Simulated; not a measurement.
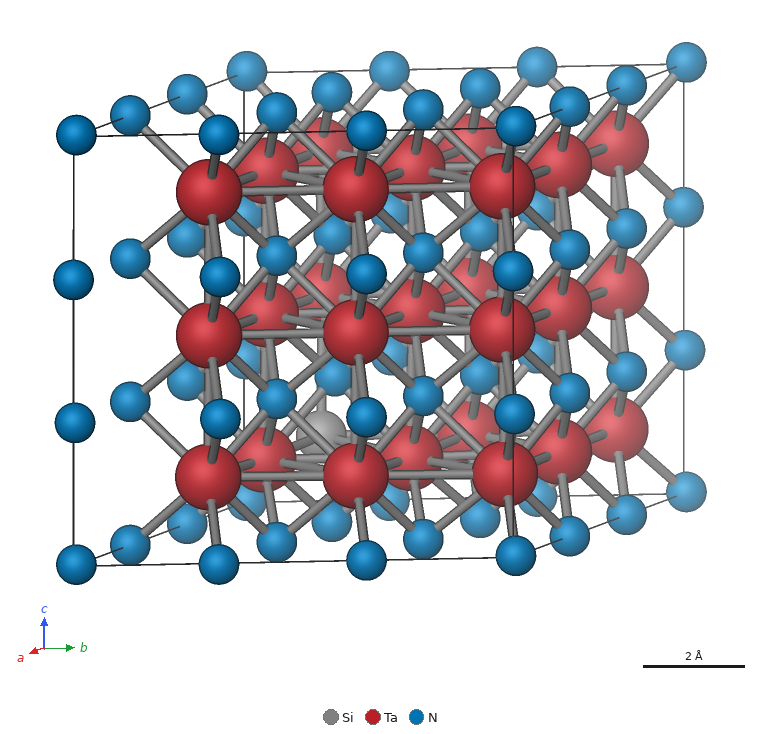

The starting structure (ball-and-stick view of the cell of the calculation, seen slightly off an axis). An atom can appear more than once, as a periodic image.

**Geometry relaxation, with input and output: Ta$_{26}$SiN$_{27}$ (part 1 of 6)**

Ta$_{26}$SiN$_{27}$ (defect cell, 54 atoms in the cell), computed with DFT PBE, scalar-relativistic, plane waves, PAW, spin-polarised.

The structure derives from an entry of the Crystallography Open Database.

**The program's output**
```
settings of this run that can trade accuracy for cost: output.eigenvalues: false. Do not mix this run's numbers with those of runs without the same settings; the input reference describes each key
Engine: dft, aarch64-unknown-linux-gnu
Pseudopotentials: kind: paw
Pseudopotential: Si, paw, valence charge 4, recommended cutoff 420 eV (normal), Si.paw
Pseudopotential: Ta, paw, valence charge 13, recommended cutoff 420 eV (normal), Ta.paw
Pseudopotential: N, paw, valence charge 5, recommended cutoff 420 eV (normal), N.paw
Functional definition: PBE
  parameter kappa = 0.804
  parameter beta = 0.06672455060314922
  exchange = pbe_x(kappa = kappa, mu = beta*pi^2/3)
  correlation = pbe_c(beta = beta)
Crystal: 54 atoms, lattice volume = 581.892 Å³
Basis set: ecut = 420 eV, 11435 PW (Γ), exchange–correlation on 120×120×120 points (8 copies of the dense FFT grid, shifted against one another)
Bands: 295, of which v1, the nominal top of the filled ones, is band 239 counted from 1 (238 counted from 0)
Symmetry: 1 space group operations
Space group: P1 (ITA 1), of the structure as read, at distance tolerance 8.3e-5 Å
Magnetic group: BNS 1.1 (UNI 1), of the structure as read, at distance tolerance 8.3e-5 Å
k-points: 10 of 18 (time reversal used)
Non-local potential: Si, projectors of the file, l = 0: 2, l = 1: 2, l = 2: 2
Non-local potential: Ta, projectors of the file, l = 0: 3, l = 1: 2, l = 2: 2, l = 3: 1
Non-local potential: N, projectors of the file, l = 0: 2, l = 1: 2, l = 2: 1
PAW form: soft (Blöchl's): semilocal exchange-correlation on the pseudo side does not see the compensation charge
PAW one-centre angular grid: Si, 110 points (default); XC on 64 Gauss nodes
PAW one-centre angular grid: Ta, 590 points (default); XC on 64 Gauss nodes
PAW one-centre angular grid: N, 110 points (default); XC on 64 Gauss nodes
Initial density: superposition of atomic densities (chi_scale 0.1, normalization cell, long waves kept (reshape's long-wave potential 0.14 eV rms))
Starting moments: Σ|m| = 3.5 μB on 7 of 54 sites
Initial wavefunctions: pseudopotential atomic-orbital guess
Functional: x = pbe(κ = 0.804, μ = 0.2195149727645171), c = pbe(β = 0.06672455060314922)
SCF iter   1: F=—  HF=-269285.318355 eV  |F-HF|=—  |Δ(HF+E_count)|=         —  Δρ=3.25e-2 (↑3.25e-2 ↓2.63e-2)  dr2=3.60e1  dr2_m=4.87e-1  M=0.427 μB ∫|m|=1.129 μB  β_m=0.30  ethr=3.10e-3  ⟨swp⟩=5.7  Hψ=21889  notcnv=0  defer=206
Mixer restart at iter 1: flushing history
preconditioner: auto → Kerker (q_TF=auto, 2.639 Å⁻¹)  [metal: Δε(μ)=0.020 eV  Ē_g=9.833 eV  σ=0.050 eV  W_gap=0.22  n_scr=198 (ndim 8)  ℏωp=25.2 eV  f_vac=0.000  D(μ)=3.54/eV (n_scr^D=8)]
spin=Collinear: Kerker preconditioning applied to the charge; magnetization (m = ρ↑ − ρ↓) channel mixes plain (no charge-response kernel on spin).
SCF iter   2: F=—  HF=-269287.978170 eV  |F-HF|=—  |Δ(HF+E_count)|=    2.66e0  Δρ=2.25e-2 (↑2.25e-2 ↓2.00e-2)  dr2=1.72e1  dr2_m=2.92e-1  M=0.404 μB ∫|m|=0.896 μB  β_m=0.61  ethr=3.10e-3  ⟨swp⟩=1.4  Hψ=6814  notcnv=0  defer=331
preconditioner: auto → Resta (q_TF=auto, 2.639 Å⁻¹)  ε∞=7.6  [insulator: Δε(μ)=0.066 eV  Ē_g=9.794 eV  σ=0.050 eV  W_gap=0.63  n_scr=198 (ndim 8)  ℏωp=25.2 eV  f_vac=0.000  D(μ)=3.62/eV (n_scr^D=8)  ε∞_Penn≈7.6]
spin=Collinear: Resta preconditioning applied to the charge; magnetization (m = ρ↑ − ρ↓) channel mixes plain (no charge-response kernel on spin).
SCF iter   3: F=—  HF=-269298.744939 eV  |F-HF|=—  |Δ(HF+E_count)|=    1.08e1  Δρ=6.30e-3 (↑5.37e-3 ↓6.30e-3)  dr2=5.80e-1  dr2_m=2.12e-2  M=0.239 μB ∫|m|=0.341 μB  β_m=0.66  ethr=3.10e-3  ⟨swp⟩=3.0  Hψ=8229  notcnv=0  defer=986
SCF iter   4: F=—  HF=-269299.259686 eV  |F-HF|=—  |Δ(HF+E_count)|=   5.15e-1  Δρ=2.39e-3 (↑2.39e-3 ↓2.17e-3)  dr2=7.71e-2  dr2_m=2.32e-3  M=0.167 μB ∫|m|=0.215 μB  β_m=0.71  ethr=1.22e-4  ⟨swp⟩=2.8  Hψ=9552  notcnv=0  defer=990
SCF iter   5: F=—  HF=-269299.274458 eV  |F-HF|=—  |Δ(HF+E_count)|=         —  Δρ=8.27e-4 (↑8.27e-4 ↓7.83e-4)  dr2=1.13e-2  dr2_m=4.08e-4  M=0.114 μB ∫|m|=0.138 μB  β_m=0.71  ethr=1.62e-5  ⟨swp⟩=2.0  Hψ=8124  notcnv=0  defer=990
Mixer restart at iter 5: flushing history
SCF iter   6: F=—  HF=-269299.278839 eV  |F-HF|=—  |Δ(HF+E_count)|=   4.38e-3  Δρ=4.01e-4 (↑4.01e-4 ↓3.94e-4)  dr2=2.95e-3  dr2_m=1.39e-4  M=0.085 μB ∫|m|=0.101 μB  β_m=0.85  ethr=2.37e-6  ⟨swp⟩=2.0  Hψ=8550  notcnv=0  defer=990
SCF iter   7: F=—  HF=-269299.279876 eV  |F-HF|=—  |Δ(HF+E_count)|=   1.04e-3  Δρ=2.17e-4 (↑2.05e-4 ↓2.17e-4)  dr2=8.68e-4  dr2_m=4.40e-5  M=0.060 μB ∫|m|=0.070 μB  β_m=0.92  ethr=6.19e-7  ⟨swp⟩=2.0  Hψ=8562  notcnv=0  defer=990
SCF iter   8: F=—  HF=-269299.280010 eV  |F-HF|=—  |Δ(HF+E_count)|=   1.34e-4  Δρ=4.97e-5 (↑4.06e-5 ↓4.97e-5)  dr2=2.19e-5  dr2_m=7.03e-6  M=0.030 μB ∫|m|=0.035 μB  β_m=0.96  ethr=1.82e-7  ⟨swp⟩=2.0  Hψ=8586  notcnv=0  defer=990
SCF iter   9: F=—  HF=-269299.280042 eV  |F-HF|=—  |Δ(HF+E_count)|=   3.15e-5  Δρ=2.51e-5 (↑2.51e-5 ↓2.34e-5)  dr2=6.02e-6  dr2_m=2.51e-6  M=0.018 μB ∫|m|=0.021 μB  β_m=0.98  ethr=4.59e-9  ⟨swp⟩=2.8  Hψ=10117  notcnv=0  defer=990
SCF iter  10: F=—  HF=-269299.280048 eV  |F-HF|=—  |Δ(HF+E_count)|=   6.76e-6  Δρ=1.47e-5 (↑1.43e-5 ↓1.47e-5)  dr2=1.67e-6  dr2_m=9.74e-7  M=0.011 μB ∫|m|=0.013 μB  β_m=0.99  ethr=1.26e-9  ⟨swp⟩=1.0  Hψ=15754  notcnv=0
SCF iter  11: F=-269299.280052 eV  HF=-269299.280052 eV  |F-HF|=1.91e-7  |Δ(HF+E_count)|=   3.37e-6  Δρ=7.37e-6 (↑7.32e-6 ↓7.37e-6)  dr2=2.60e-7  dr2_m=2.46e-7  M=0.006 μB ∫|m|=0.007 μB  ethr=3.50e-10  ⟨swp⟩=3.0  Hψ=12896  notcnv=0
WARN: the starting moments were not kept: the SCF closed with an absolute magnetisation of 6.7e-3 μB, where they sum to 3.5 μB in size (7 sites). That is at most 0.1 of that sum. Measured as dr2_m measures the in/out step, that magnetisation stands 8.2e-7 eV from none, at or under the dr2_threshold of 6.3e-5 eV: it is no larger than a step whose dr2_m would equal this threshold. The system may hold no moment; this SCF shows only that its start led to no more than that. To try another start: raise the starting moments (crystal.atoms[].spin, magnetization.per_species, magnetization.initial_magnetization, or on a non-collinear deck that types none of these the spinor_matrix: blocks that start its atoms; where the total moment is fixed, keep their sum and leave initial_magnetization as it is; typed ones take the place of any that the run laid by itself, positive ones on a crystal's lanthanoids without a Hubbard term where scf.initial_density.shell_occupations: [] is typed) or, if the notice of its spin-set hold's release reads "site moments contracting" or "site moments show no strong build", lengthen the hold (scf.mixing.spin_hold: { on: { confirm: 4 } }). Each may lead to a state that holds a moment. A second SCF, from the converged charge density, with the starting moments and any scf.initial_density.shell_occupations laid on it anew, would have followed, and was not run: the deck does not ask for one (magnetization.retry_lost_moments is false, the default). To let it run, set magnetization.retry_lost_moments: true and run the deck again, where that key's refused combinations let it; where memory then withholds it, that run's warning says so.
SCF 1 converged in 11 iterations: F = -269299.280052 eV  dr2 = 2.60e-7
  greatest PAW one-centre occupation: 0.999 electrons in one spin orbital (limit 2), on the Ta atom at site 11 (counted from 0), in its partial waves of l = 0
relax step   1: F+E_penalty+E_count = -269299.28005191 eV  Δ(F+E_penalty+E_count) = +0.000e0 eV  max|allowed force component| = 1.939e0 eV/Å  Δτ_max = 0.0000 Å  (11 SCF iters, dr2 threshold 6.25e-5 eV, accepted)
Initial density: handed on by an earlier stage of this run
Starting moments: Σ|m| = 3.5 μB on 7 of 54 sites; this step starts from the density that it was given
Initial wavefunctions: those handed on with the density
iter 1 solved again at ethr=3.32e-4 eV; its pass at ethr=3.10e-3 eV (dr2=1.58e0 eV) is discarded
SCF iter   1: F=—  HF=-269299.430593 eV  |F-HF|=—  |Δ(HF+E_count)|=         —  Δρ=6.16e-3 (↑6.16e-3 ↓6.00e-3)  dr2=1.62e0  dr2_m=1.04e-2  M=-0.006 μB ∫|m|=0.071 μB  β_m=0.30  ethr=3.32e-4  ⟨swp⟩=1.8  Hψ=17716  notcnv=0  defer=988
preconditioner: auto → Kerker (q_TF=auto, 2.639 Å⁻¹)  [metal: Δε(μ)=0.003 eV  Ē_g=9.832 eV  σ=0.050 eV  W_gap=0.03  n_scr=198 (ndim 8)  ℏωp=25.2 eV  f_vac=0.000  D(μ)=11.29/eV (n_scr^D=70)]
spin=Collinear: Kerker preconditioning applied to the charge; magnetization (m = ρ↑ − ρ↓) channel mixes plain (no charge-response kernel on spin).
SCF iter   2: F=—  HF=-269299.388762 eV  |F-HF|=—  |Δ(HF+E_count)|=   4.18e-2  Δρ=4.39e-3 (↑4.39e-3 ↓4.27e-3)  dr2=8.92e-1  dr2_m=5.80e-3  M=-0.005 μB ∫|m|=0.054 μB  β_m=0.65  ethr=3.32e-4  ⟨swp⟩=1.0  Hψ=5900  notcnv=0  defer=989
SCF iter   3: F=—  HF=-269299.293927 eV  |F-HF|=—  |Δ(HF+E_count)|=   9.48e-2  Δρ=7.72e-4 (↑7.69e-4 ↓7.72e-4)  dr2=4.59e-2  dr2_m=5.09e-5  M=-0.002 μB ∫|m|=0.008 μB  β_m=0.70  ethr=1.87e-4  ⟨swp⟩=3.0  Hψ=7526  notcnv=0  defer=990
SCF iter   4: F=—  HF=-269299.286970 eV  |F-HF|=—  |Δ(HF+E_count)|=   6.96e-3  Δρ=3.65e-4 (↑3.65e-4 ↓3.63e-4)  dr2=5.20e-3  dr2_m=9.83e-6  M=-0.001 μB ∫|m|=0.003 μB  β_m=0.78  ethr=9.62e-6  ⟨swp⟩=2.0  Hψ=7962  notcnv=0  defer=990
SCF iter   5: F=—  HF=-269299.287059 eV  |F-HF|=—  |Δ(HF+E_count)|=   8.93e-5  Δρ=1.30e-4 (↑1.29e-4 ↓1.30e-4)  dr2=6.57e-4  dr2_m=2.88e-6  M=-0.000 μB ∫|m|=0.002 μB  β_m=0.89  ethr=1.09e-6  ⟨swp⟩=2.0  Hψ=8053  notcnv=0  defer=990
SCF iter   6: F=-269299.286971 eV  HF=-269299.287022 eV  |F-HF|=5.12e-5  |Δ(HF+E_count)|=   3.72e-5  Δρ=3.75e-5 (↑3.74e-5 ↓3.75e-5)  dr2=7.20e-5  dr2_m=1.57e-8  M=-0.000 μB ∫|m|=0.000 μB  ethr=2.10e-8  ⟨swp⟩=2.5  Hψ=19187  notcnv=0
the starting moments were not kept: the SCF closed with an absolute magnetisation of 2.8e-4 μB, where they sum to 3.5 μB in size (7 sites). That is at most 0.1 of that sum. Measured as dr2_m measures the in/out step, that magnetisation stands 1.7e-9 eV from none, at or under the dr2_threshold of 1.0e-4 eV: it is no larger than a step whose dr2_m would equal this threshold.
SCF 2 converged in 6 iterations: F = -269299.286971 eV  dr2 = 7.20e-5
  greatest PAW one-centre occupation: 0.999 electrons in one spin orbital (limit 2), on the Ta atom at site 1 (counted from 0), in its partial waves of l = 0
relax step   2: F+E_penalty+E_count = -269299.28697051 eV  Δ(F+E_penalty+E_count) = -6.919e-3 eV  max|allowed force component| = 1.780e0 eV/Å  Δτ_max = 0.1470 Å  (6 SCF iters, dr2 threshold 1.00e-4 eV, accepted)
[... from here on the SCF iterations and repeated set-up lines of each step are left out, up to the last step ...]
SCF 3 converged in 6 iterations: F = -269299.815890 eV  dr2 = 5.47e-5
relax step   3: F+E_penalty+E_count = -269299.81589012 eV  Δ(F+E_penalty+E_count) = -5.289e-1 eV  max|allowed force component| = 7.869e-1 eV/Å  Δτ_max = 0.2000 Å  (6 SCF iters, dr2 threshold 1.00e-4 eV, accepted)
SCF 4 converged in 6 iterations: F = -269299.966759 eV  dr2 = 1.26e-6
relax step   4: F+E_penalty+E_count = -269299.96675923 eV  Δ(F+E_penalty+E_count) = -1.509e-1 eV  max|allowed force component| = 2.854e-1 eV/Å  Δτ_max = 0.0825 Å  (6 SCF iters, dr2 threshold 1.00e-4 eV, accepted)
SCF 5 converged in 5 iterations: F = -269299.974186 eV  dr2 = 4.38e-7
relax step   5: F+E_penalty+E_count = -269299.97418612 eV  Δ(F+E_penalty+E_count) = -7.427e-3 eV  max|allowed force component| = 5.848e-2 eV/Å  Δτ_max = 0.0284 Å  (5 SCF iters, dr2 threshold 1.07e-5 eV, accepted)
SCF 6 converged in 5 iterations: F = -269299.974414 eV  dr2 = 1.42e-8
relax step   6: F+E_penalty+E_count = -269299.97441392 eV  Δ(F+E_penalty+E_count) = -2.278e-4 eV  max|allowed force component| = 1.495e-2 eV/Å  Δτ_max = 0.0040 Å  (5 SCF iters, accepted)
SCF 7 converged in 5 iterations: F = -269299.974444 eV  dr2 = 2.09e-9
relax step   7: F+E_penalty+E_count = -269299.97444370 eV  Δ(F+E_penalty+E_count) = -2.978e-5 eV  max|allowed force component| = 5.300e-3 eV/Å  Δτ_max = 0.0020 Å  (5 SCF iters, accepted)
SCF 8 converged in 5 iterations: F = -269299.974454 eV  dr2 = 1.61e-9
relax step   8: F+E_penalty+E_count = -269299.97445405 eV  Δ(F+E_penalty+E_count) = -1.035e-5 eV  max|allowed force component| = 2.659e-3 eV/Å  Δτ_max = 0.0015 Å  (5 SCF iters, accepted)
SCF 9 converged in 4 iterations: F = -269299.974456 eV  dr2 = 2.26e-9
relax step   9: F+E_penalty+E_count = -269299.97445587 eV  Δ(F+E_penalty+E_count) = -1.827e-6 eV  max|allowed force component| = 1.719e-3 eV/Å  Δτ_max = 0.0005 Å  (4 SCF iters, accepted)
SCF 10 converged in 4 iterations: F = -269299.974457 eV  dr2 = 1.08e-9
relax step  10: F+E_penalty+E_count = -269299.97445695 eV  Δ(F+E_penalty+E_count) = -1.074e-6 eV  max|allowed force component| = 1.974e-3 eV/Å  Δτ_max = 0.0004 Å  (4 SCF iters, accepted)
SCF 11 converged in 4 iterations: F = -269299.974460 eV  dr2 = 7.30e-9
relax step  11: F+E_penalty+E_count = -269299.97445967 eV  Δ(F+E_penalty+E_count) = -2.721e-6 eV  max|allowed force component| = 2.513e-3 eV/Å  Δτ_max = 0.0013 Å  (4 SCF iters, accepted)
SCF 12 converged in 6 iterations: F = -269299.974478 eV  dr2 = 2.97e-9
relax step  12: F+E_penalty+E_count = -269299.97447821 eV  Δ(F+E_penalty+E_count) = -1.854e-5 eV  max|allowed force component| = 1.347e-2 eV/Å  Δτ_max = 0.0087 Å  (6 SCF iters, accepted)
SCF 13 converged in 8 iterations: F = -269299.962930 eV  dr2 = 3.72e-9
relax step  13: F+E_penalty+E_count = -269299.96292954 eV  Δ(F+E_penalty+E_count) = +1.155e-2 eV  max|allowed force component| = 1.958e-1 eV/Å  Δτ_max = 0.1173 Å  (8 SCF iters, rejected (line search))
SCF 14 converged in 9 iterations: F = -269299.974488 eV  dr2 = 7.03e-10
relax step  14: F+E_penalty+E_count = -269299.97448796 eV  Δ(F+E_penalty+E_count) = -9.747e-6 eV  max|allowed force component| = 1.414e-2 eV/Å  Δτ_max = 0.0015 Å  (9 SCF iters, accepted)
SCF 15 converged in 4 iterations: F = -269299.974499 eV  dr2 = 9.50e-9
relax step  15: F+E_penalty+E_count = -269299.97449941 eV  Δ(F+E_penalty+E_count) = -1.145e-5 eV  max|allowed force component| = 1.469e-2 eV/Å  Δτ_max = 0.0016 Å  (4 SCF iters, accepted)
SCF 16 converged in 4 iterations: F = -269299.974513 eV  dr2 = 1.34e-8
relax step  16: F+E_penalty+E_count = -269299.97451334 eV  Δ(F+E_penalty+E_count) = -1.394e-5 eV  max|allowed force component| = 1.535e-2 eV/Å  Δτ_max = 0.0018 Å  (4 SCF iters, accepted)
SCF 17 converged in 4 iterations: F = -269299.974530 eV  dr2 = 1.71e-8
relax step  17: F+E_penalty+E_count = -269299.97453049 eV  Δ(F+E_penalty+E_count) = -1.715e-5 eV  max|allowed force component| = 1.606e-2 eV/Å  Δτ_max = 0.0021 Å  (4 SCF iters, accepted)
SCF 18 converged in 4 iterations: F = -269299.974552 eV  dr2 = 1.33e-8
relax step  18: F+E_penalty+E_count = -269299.97455162 eV  Δ(F+E_penalty+E_count) = -2.113e-5 eV  max|allowed force component| = 1.685e-2 eV/Å  Δτ_max = 0.0023 Å  (4 SCF iters, accepted)
SCF 19 converged in 4 iterations: F = -269299.974578 eV  dr2 = 1.67e-8
relax step  19: F+E_penalty+E_count = -269299.97457754 eV  Δ(F+E_penalty+E_count) = -2.592e-5 eV  max|allowed force component| = 1.769e-2 eV/Å  Δτ_max = 0.0026 Å  (4 SCF iters, accepted)
SCF 20 converged in 4 iterations: F = -269299.974609 eV  dr2 = 2.07e-8
relax step  20: F+E_penalty+E_count = -269299.97460881 eV  Δ(F+E_penalty+E_count) = -3.128e-5 eV  max|allowed force component| = 1.854e-2 eV/Å  Δτ_max = 0.0029 Å  (4 SCF iters, accepted)
SCF 21 converged in 5 iterations: F = -269299.974646 eV  dr2 = 4.96e-9
relax step  21: F+E_penalty+E_count = -269299.97464579 eV  Δ(F+E_penalty+E_count) = -3.698e-5 eV  max|allowed force component| = 1.933e-2 eV/Å  Δτ_max = 0.0031 Å  (5 SCF iters, accepted)
SCF 22 converged in 5 iterations: F = -269299.974688 eV  dr2 = 5.67e-9
relax step  22: F+E_penalty+E_count = -269299.97468835 eV  Δ(F+E_penalty+E_count) = -4.256e-5 eV  max|allowed force component| = 2.000e-2 eV/Å  Δτ_max = 0.0033 Å  (5 SCF iters, accepted)
SCF 23 converged in 5 iterations: F = -269299.974736 eV  dr2 = 6.24e-9
relax step  23: F+E_penalty+E_count = -269299.97473587 eV  Δ(F+E_penalty+E_count) = -4.752e-5 eV  max|allowed force component| = 2.051e-2 eV/Å  Δτ_max = 0.0034 Å  (5 SCF iters, accepted)
SCF 24 converged in 5 iterations: F = -269299.974787 eV  dr2 = 6.64e-9
relax step  24: F+E_penalty+E_count = -269299.97478720 eV  Δ(F+E_penalty+E_count) = -5.134e-5 eV  max|allowed force component| = 2.079e-2 eV/Å  Δτ_max = 0.0035 Å  (5 SCF iters, accepted)
SCF 25 converged in 5 iterations: F = -269299.974841 eV  dr2 = 6.76e-9
relax step  25: F+E_penalty+E_count = -269299.97484088 eV  Δ(F+E_penalty+E_count) = -5.367e-5 eV  max|allowed force component| = 2.082e-2 eV/Å  Δτ_max = 0.0035 Å  (5 SCF iters, accepted)
SCF 26 converged in 9 iterations: F = -269299.938819 eV  dr2 = 3.16e-9
relax step  26: F+E_penalty+E_count = -269299.93881876 eV  Δ(F+E_penalty+E_count) = +3.602e-2 eV  max|allowed force component| = 5.666e-1 eV/Å  Δτ_max = 0.1950 Å  (9 SCF iters, rejected (line search))
SCF 27 converged in 8 iterations: F = -269299.975025 eV  dr2 = 1.46e-8
relax step  27: F+E_penalty+E_count = -269299.97502466 eV  Δ(F+E_penalty+E_count) = -1.838e-4 eV  max|allowed force component| = 1.164e-2 eV/Å  Δτ_max = 0.0079 Å  (8 SCF iters, accepted)
SCF iter   1: F=—  HF=-269299.975577 eV  |F-HF|=—  |Δ(HF+E_count)|=         —  Δρ=6.64e-4 (↑6.12e-4 ↓6.64e-4)  dr2=1.21e-2  dr2_m=2.31e-4  M=-0.002 μB ∫|m|=0.015 μB  β_m=0.65  ethr=2.15e-5  ⟨swp⟩=3.0  Hψ=10523  notcnv=0  defer=972
preconditioner: auto → Resta (q_TF=auto, 2.639 Å⁻¹)  ε∞=7.6  [insulator: Δε(μ)=0.087 eV  Ē_g=9.842 eV  σ=0.050 eV  W_gap=0.76  n_scr=198 (ndim 8)  ℏωp=25.2 eV  f_vac=0.000  D(μ)=4.40/eV (n_scr^D=20)  ε∞_Penn≈7.6]
spin=Collinear: Resta preconditioning applied to the charge; magnetization (m = ρ↑ − ρ↓) channel mixes plain (no charge-response kernel on spin).
SCF iter   2: F=—  HF=-269299.974995 eV  |F-HF|=—  |Δ(HF+E_count)|=   5.81e-4  Δρ=2.90e-4 (↑2.70e-4 ↓2.90e-4)  dr2=1.68e-3  dr2_m=4.77e-5  M=-0.001 μB ∫|m|=0.008 μB  β_m=0.58  ethr=2.55e-6  ⟨swp⟩=2.0  Hψ=9024  notcnv=0  defer=972
SCF iter   3: F=—  HF=-269299.974936 eV  |F-HF|=—  |Δ(HF+E_count)|=   5.92e-5  Δρ=1.39e-4 (↑1.30e-4 ↓1.39e-4)  dr2=3.63e-4  dr2_m=1.08e-5  M=-0.001 μB ∫|m|=0.004 μB  β_m=0.76  ethr=3.53e-7  ⟨swp⟩=2.0  Hψ=8072  notcnv=0  defer=972
SCF iter   4: F=—  HF=-269299.974932 eV  |F-HF|=—  |Δ(HF+E_count)|=   4.15e-6  Δρ=2.20e-5 (↑2.20e-5 ↓2.08e-5)  dr2=1.34e-5  dr2_m=1.45e-7  M=-0.000 μB ∫|m|=0.001 μB  β_m=0.76  ethr=7.61e-8  ⟨swp⟩=2.0  Hψ=8524  notcnv=0  defer=972
SCF iter   5: F=—  HF=-269299.974931 eV  |F-HF|=—  |Δ(HF+E_count)|=   1.25e-6  Δρ=9.04e-6 (↑9.04e-6 ↓7.70e-6)  dr2=1.29e-6  dr2_m=3.59e-8  M=-0.000 μB ∫|m|=0.001 μB  β_m=0.84  ethr=2.80e-9  ⟨swp⟩=2.0  Hψ=8317  notcnv=0  defer=972
SCF iter   6: F=—  HF=-269299.974931 eV  |F-HF|=—  |Δ(HF+E_count)|=   1.61e-7  Δρ=2.69e-6 (↑2.69e-6 ↓2.66e-6)  dr2=1.57e-7  dr2_m=3.08e-9  M=-0.000 μB ∫|m|=0.000 μB  β_m=0.77  ethr=2.71e-10  ⟨swp⟩=2.0  Hψ=8569  notcnv=0  defer=972
iter 7 did not close the SCF: its close was put off for a magnetic moment that had not settled (scf_convergence_deferred on its scf_iter line)
SCF iter   7: F=-269299.974931 eV  HF=-269299.974931 eV  |F-HF|=5.65e-9  |Δ(HF+E_count)|=  8.73e-10  Δρ=7.92e-7 (↑7.47e-7 ↓7.92e-7)  dr2=1.19e-8  dr2_m=5.89e-10  M=-0.000 μB ∫|m|=0.000 μB  β_m=0.82  ethr=2.10e-11  ⟨swp⟩=2.0  Hψ=19261  notcnv=0
SCF iter   8: F=-269299.974931 eV  HF=-269299.974931 eV  |F-HF|=2.33e-10  |Δ(HF+E_count)|=   1.51e-9  Δρ=2.47e-7 (↑2.27e-7 ↓2.47e-7)  dr2=1.07e-9  dr2_m=8.25e-11  M=-0.000 μB ∫|m|=0.000 μB  ethr=2.49e-12  ⟨swp⟩=1.0  Hψ=14569  notcnv=0
the starting moments were not kept: the SCF closed with an absolute magnetisation of 3.8e-5 μB, where they sum to 3.5 μB in size (7 sites). That is at most 0.1 of that sum. Measured as dr2_m measures the in/out step, that magnetisation stands 3.5e-11 eV from none, at or under the dr2_threshold of 1.0e-7 eV: it is no larger than a step whose dr2_m would equal this threshold.
SCF 28 converged in 8 iterations: F = -269299.974931 eV  dr2 = 1.07e-9
relax step  28: F+E_penalty+E_count = -269299.97493081 eV  Δ(F+E_penalty+E_count) = +9.386e-5 eV  max|allowed force component| = 4.008e-2 eV/Å  Δτ_max = 0.0581 Å  (8 SCF iters, accepted)
```

Time and hardware: the run behind this (54 atoms in its input) needed 36 min (wall time) on 8 threads of Arm Neoverse V1, with a peak memory of 7 GiB. Command: `dft run input.yaml --threads 8 --pin off --max-ram 16384MiB --backend cpu --events-out ev --progress --plain --runs-dir out`. The host was shared, so the time is rough. The program was a development build.
